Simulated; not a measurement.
# Single-point calculation of Hf₂Cu

The run: single-point calculation of Hf₂Cu (I4/mmm, 3 atoms in the cell). Method and program: DFT PBEsol, scalar-relativistic, plane waves, PAW, no spin polarisation.

The structure derives from an entry of the Crystallography Open Database. Figures and captions count atoms from 1; the log counts them from 0 in places.

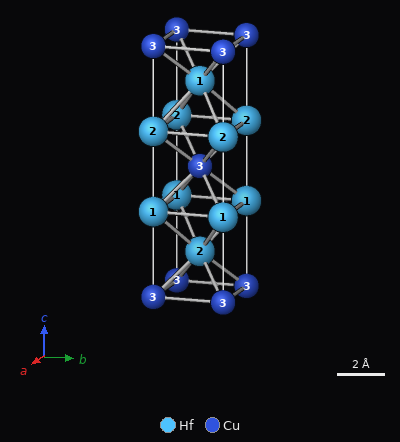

Fig. 1: The structure (ball-and-stick view of the cell 2 times as large as that of the calculation, set on its symmetry axes, seen slightly off an axis; atoms are numbered from 1 in the order of the input). An atom can appear more than once, as a periodic image.

## Input file
```yaml
crystal:
  lattice:
    - [-1.58475, 1.58475, 5.56665]
    - [1.58475, -1.58475, 5.56665]
    - [1.58475, 1.58475, -5.56665]
  atoms:
    - { symbol: Hf, position: [0.34, 0.34, 0.0] }
    - { symbol: Hf, position: [0.66, 0.66, 0.0] }
    - { symbol: Cu, position: [0.0, 0.0, 0.0] }
basis:
  ecutwfc: 420
kpoints:
  mp_grid: { grid: [8, 8, 8] }
hamiltonian:
  xc: pbesol
scf:
  occupations: { method: gaussian, width: 0.1 }
output:
  forces: true
  stress: true
  eigenvalues: true
```

Run on 1 thread of Arm Neoverse V1, 24 GiB of memory available, shared host.

Run as:
```bash
dft run input.yaml --threads 1 --pin off --max-ram 3072MiB --backend cpu --events-out ev --progress --plain --runs-dir out
```

## What the program printed
```
basis.fft_grid_basis auto: the FFT boxes are laid along the combinations [[1, 0, 1], [0, 1, 1], [0, 0, 1]] of the cell's own vectors, 3.170, 3.170 and 6.001 Å long. The dense box has 24×24×45 points. Along the cell's own vectors, as sized, it would have 45×45×45, 3.52 times as many. Of the 16 symmetry operations that the crystal satisfies within crystal.symmetry.tolerance (time reversal apart; of a slab, those that keep its plane) the dense box along the cell's own vectors carries 16, and the one as laid loses 12 of those. basis.fft_grid_basis: typed keeps the cell's own vectors: state it where this run's energies or levels are differenced outside the engine with another run's, or held beside a run that keeps those vectors.
Engine: dft, aarch64-unknown-linux-gnu
Pseudopotentials: kind: paw
Pseudopotential: Hf, paw, valence charge 26, recommended cutoff 420 eV (normal), Hf.paw
Pseudopotential: Cu, paw, valence charge 19, recommended cutoff 420 eV (normal), Cu.paw
Functional definition: PBEsol
  exchange = pbesol_x
  correlation = pbesol_c
Crystal: 3 atoms, lattice volume = 55.921 Å³
Basis set: ecut = 420 eV, 1087 PW (Γ), FFT grids on a1+a3, a2+a3, a3, exchange–correlation on 48×48×90 points (8 copies of the dense FFT grid, shifted against one another)
Bands: 43, of which v1, the nominal top of the filled ones, is band 36 counted from 1 (35 counted from 0)
Symmetry: 16 space group operations
Space group: I4/mmm (ITA 139), of the structure as read, at distance tolerance 3.8e-5 Å
k-points: 59 of 512
Non-local potential: Hf, projectors of the file, l = 0: 3, l = 1: 2, l = 2: 2, l = 3: 3
Non-local potential: Cu, projectors of the file, l = 0: 3, l = 1: 2, l = 2: 3, l = 3: 1
PAW form: soft (Blöchl's): semilocal exchange-correlation on the pseudo side does not see the compensation charge
PAW frozen core: Hf, regenerated for the run's functional, and the local potential with it (the file was generated under x = pbe(κ = 0.804, μ = 0.2195149727645171), c = pbe(β = 0.06672455060314922))
PAW frozen core: Cu, regenerated for the run's functional, and the local potential with it (the file was generated under x = pbe(κ = 0.804, μ = 0.2195149727645171), c = pbe(β = 0.06672455060314922))
PAW one-centre angular grid: Hf, 590 points (default); XC on 64 Gauss nodes
PAW one-centre angular grid: Cu, 590 points (default); XC on 64 Gauss nodes
Initial density: superposition of atomic densities (neutral atoms: chi_scale 0, normalization atom), corrected by the library's trained network
Initial wavefunctions: pseudopotential atomic-orbital guess
Functional: x = pbesol(κ = 0.804, μ = 0.12345679012345678), c = pbesol(β = 0.046)
SCF iter   1: F=—  HF=-37785.269895 eV  |F-HF|=—  |Δ(HF+E_count)|=         —  Δρ=1.80e-2  dr2=1.68e-1  ethr=1.77e-3  ⟨swp⟩=5.6  Hψ=7937  notcnv=0
preconditioner: auto → Resta (q_TF=auto, 2.839 Å⁻¹)  ε∞=6.9  [insulator: Δε(μ)=0.113 eV  Ē_g=15.742 eV  σ=0.100 eV  W_gap=0.55  n_scr=24 (ndim 8)  ℏωp=38.1 eV  f_vac=0.000  D(μ)=0.91/eV (n_scr^D=2)  ε∞_Penn≈6.9]
SCF iter   2: F=—  HF=-37785.252714 eV  |F-HF|=—  |Δ(HF+E_count)|=   1.72e-2  Δρ=3.42e-3  dr2=1.57e-2  ethr=2.36e-4  ⟨swp⟩=2.0  Hψ=3658  notcnv=0  defer=45
SCF iter   3: F=—  HF=-37785.250376 eV  |F-HF|=—  |Δ(HF+E_count)|=   2.34e-3  Δρ=2.54e-3  dr2=5.43e-3  ethr=2.21e-5  ⟨swp⟩=1.9  Hψ=2719  notcnv=0  defer=45
SCF iter   4: F=—  HF=-37785.249700 eV  |F-HF|=—  |Δ(HF+E_count)|=   6.76e-4  Δρ=3.22e-4  dr2=6.74e-5  ethr=7.64e-6  ⟨swp⟩=2.0  Hψ=2921  notcnv=0  defer=26
automatic band count: iteration 4 solves 42 bands in place of 43: the levels show a gap, and the empty bands left out lie too high to hold charge; the band table lists the bands solved (type scf.n_extra_bands for more)
SCF iter   5: F=—  HF=-37785.249736 eV  |F-HF|=—  |Δ(HF+E_count)|=   3.64e-5  Δρ=2.36e-4  dr2=1.74e-5  ethr=9.49e-8  ⟨swp⟩=5.5  Hψ=6820  notcnv=0  defer=107
automatic band count: iteration 5 solves 43 bands in place of 42: the levels no longer show a gap clear of their residuals, so the SCF keeps every band
SCF iter   6: F=—  HF=-37785.249713 eV  |F-HF|=—  |Δ(HF+E_count)|=   2.33e-5  Δρ=7.33e-5  dr2=2.75e-6  ethr=2.45e-8  ⟨swp⟩=2.2  Hψ=4967  notcnv=0  defer=105
SCF iter   7: F=—  HF=-37785.249714 eV  |F-HF|=—  |Δ(HF+E_count)|=   6.12e-7  Δρ=1.62e-5  dr2=1.32e-7  ethr=3.88e-9  ⟨swp⟩=2.1  Hψ=3833  notcnv=0  defer=105
SCF iter   8: F=-37785.249714 eV  HF=-37785.249714 eV  |F-HF|=1.47e-8  |Δ(HF+E_count)|=   1.04e-7  Δρ=4.75e-6  dr2=1.25e-8  ethr=1.41e-10  ⟨swp⟩=11.7  Hψ=13488  notcnv=0
SCF 1 converged in 8 iterations: F = -37785.249714 eV  dr2 = 1.25e-8
  greatest PAW one-centre occupation: 1.000 electrons in one spin orbital (limit 2), on the Cu atom at site 2 (counted from 0), in its partial waves of l = 0
SCF converged after 8 iterations
Free energy (F): -37785.249714 eV
Harris-Foulkes:  -37785.249714 eV  (|F-HF|=1.47e-8)
Internal energy: -37785.244769 eV  (E = F + TS)
E sigma→0 (E₀):  -37785.247241 eV
Entropy (-TS):   -0.004945 eV (-1.648 meV/atom)
Fermi energy:    19.266625 eV
--- Per-component energies (eV) ---
  E_band       = -272.222393
  E_kinetic    = 1149.044779
  E_local      = -14133.720331  (includes V_loc(G=0)·N_el)
  E_nonlocal   = -2089.617456
  E_hartree    = 6528.332537
  E_xc         = -684.986042
  E_vxc        = -647.889182  (∫ρ·V_xc dr)
  E_paw        = -15238.238585  (= ΣΔE_a)
  E_vpaw       = 2393.298690  (= ΣTr[D̂ρ^β])
  E_aug_tail   = 0.000246  (compensation charges beyond the density's cutoff)
  E_ewald      = -13318.768303
  E_core_change = 2.708385  (= ΣΔE_core)
  E_smearing   = -0.004945  (= −TS)
  E_closure    = -0.000000  (closes the sum)
  Σ components = -37785.249714   (vs F -37785.249714, Δ=0.00e0)
--- Forces (eV/Å), atoms counted from 1 ---
  atom   1  Hf    -0.00000000     0.00000000     0.66577729
  atom   2  Hf     0.00000000    -0.00000000    -0.66577729
  atom   3  Cu     0.00000000     0.00000000    -0.00000000
  max |Σ_I F_I| component: 2.22e-16 eV/Å
--- Stress (GPa, compression-positive) ---
       -3.300400       0.000000      -0.000000
        0.000000      -3.300400       0.000000
       -0.000000      -0.000000      -2.561064
  P = ⅓ Tr σ = -3.0540 GPa (-30.540 kbar)
--- Band table (eV; the first three rows and the last of 59) ---
  k-point 0: bands = ["-93.4456", "-50.9783", "-50.9783", "-50.9072", "-42.4961", "-42.4145", "-11.4616", "-11.0645", "-11.0645", "-10.8683", "-10.7997", "-10.7997", "7.5429", "7.5581", "7.5581", "7.5597", "7.5731", "7.5778", "7.5796", "7.5796", "7.5987", "7.6042", "7.6042", "7.6188", "7.6188", "7.6245", "11.3893", "15.4080", "15.4915", "15.5045", "16.1762", "16.1762", "16.3257", "17.4392", "18.2725", "20.0710", "21.5749", "21.5749", "22.4130", "22.5709", "22.7578", "22.7578", "23.4451"]
  k-point 1: bands = ["-93.4456", "-50.9788", "-50.9788", "-50.9071", "-42.4843", "-42.4144", "-11.4422", "-11.1453", "-11.1330", "-10.8822", "-10.8458", "-10.8207", "7.5503", "7.5541", "7.5606", "7.5612", "7.5755", "7.5767", "7.5783", "7.5802", "7.6019", "7.6023", "7.6036", "7.6116", "7.6139", "7.6224", "12.0345", "15.5962", "15.5997", "15.7757", "16.0757", "16.2255", "16.4837", "17.8552", "18.0245", "20.0357", "20.7267", "21.1394", "21.3088", "22.3319", "22.8104", "23.4331", "24.8499"]
  k-point 2: bands = ["-93.4455", "-50.9800", "-50.9799", "-50.9069", "-42.4558", "-42.4140", "-11.4250", "-11.2953", "-11.2231", "-11.0381", "-10.9558", "-10.8195", "7.5563", "7.5609", "7.5642", "7.5651", "7.5702", "7.5780", "7.5791", "7.5851", "7.5937", "7.6026", "7.6036", "7.6074", "7.6103", "7.6138", "13.6453", "15.7869", "15.8747", "15.9066", "15.9214", "15.9638", "17.6253", "17.6688", "18.5148", "19.6284", "20.1658", "20.2582", "21.3329", "21.4224", "22.8331", "23.3862", "26.3646"]
  k-point 58: bands = ["-93.4456", "-50.9783", "-50.9783", "-50.9072", "-42.4939", "-42.4168", "-11.3893", "-11.0692", "-11.0692", "-10.9478", "-10.7947", "-10.7947", "7.5392", "7.5592", "7.5592", "7.5617", "7.5706", "7.5794", "7.5794", "7.5825", "7.5998", "7.5998", "7.6032", "7.6223", "7.6226", "7.6226", "12.8298", "13.1968", "15.2437", "15.3586", "16.1785", "16.1785", "16.3300", "17.7941", "18.3111", "19.9006", "20.7777", "20.7777", "23.0004", "23.3981", "24.6693", "24.8181", "24.8181"]
```

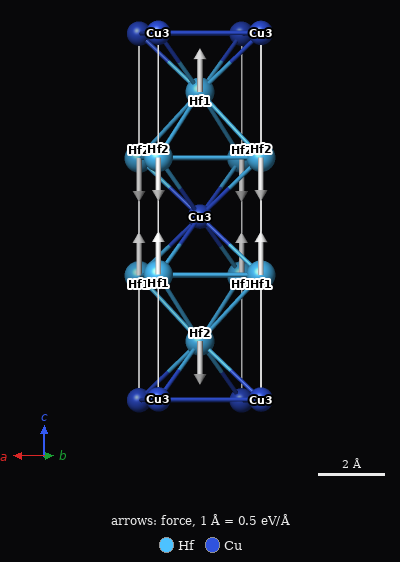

Fig. 2: Forces on the atoms as white arrows (ball-and-stick view of the cell 2 times as large as that of the calculation, set on its symmetry axes, seen at an oblique angle; atoms are numbered from 1 in the order of the input). The largest act on Hf1, Hf2 (0.67 eV/Å). The geometry is not a stationary point of this energy.

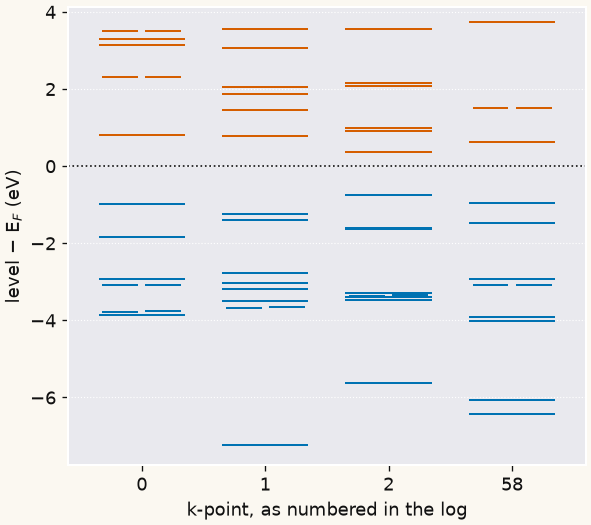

Fig. 3: Kohn–Sham levels near the Fermi level (dotted) at the few k-points that the log prints; levels within 0.02 eV of each other stand side by side. The system is metallic on the full mesh.

## Key numbers

| quantity | value |
| --- | --- |
| outcome | converged |
| space group (tolerance 0.01 Å) | I4/mmm (139) |
| electrons treated | 71 |
| free energy | −37785.2497 eV |
| Fermi energy | 19.267 eV |
| gap on the k-point mesh | none (metallic) |
| pressure | −3.05 GPa |
| largest force (length of the vector) | 0.666 eV/Å |
| wall time | 8.6 s |
| peak memory | 0.4 GiB |

Spin–orbit coupling is left out, which matters for Hf.
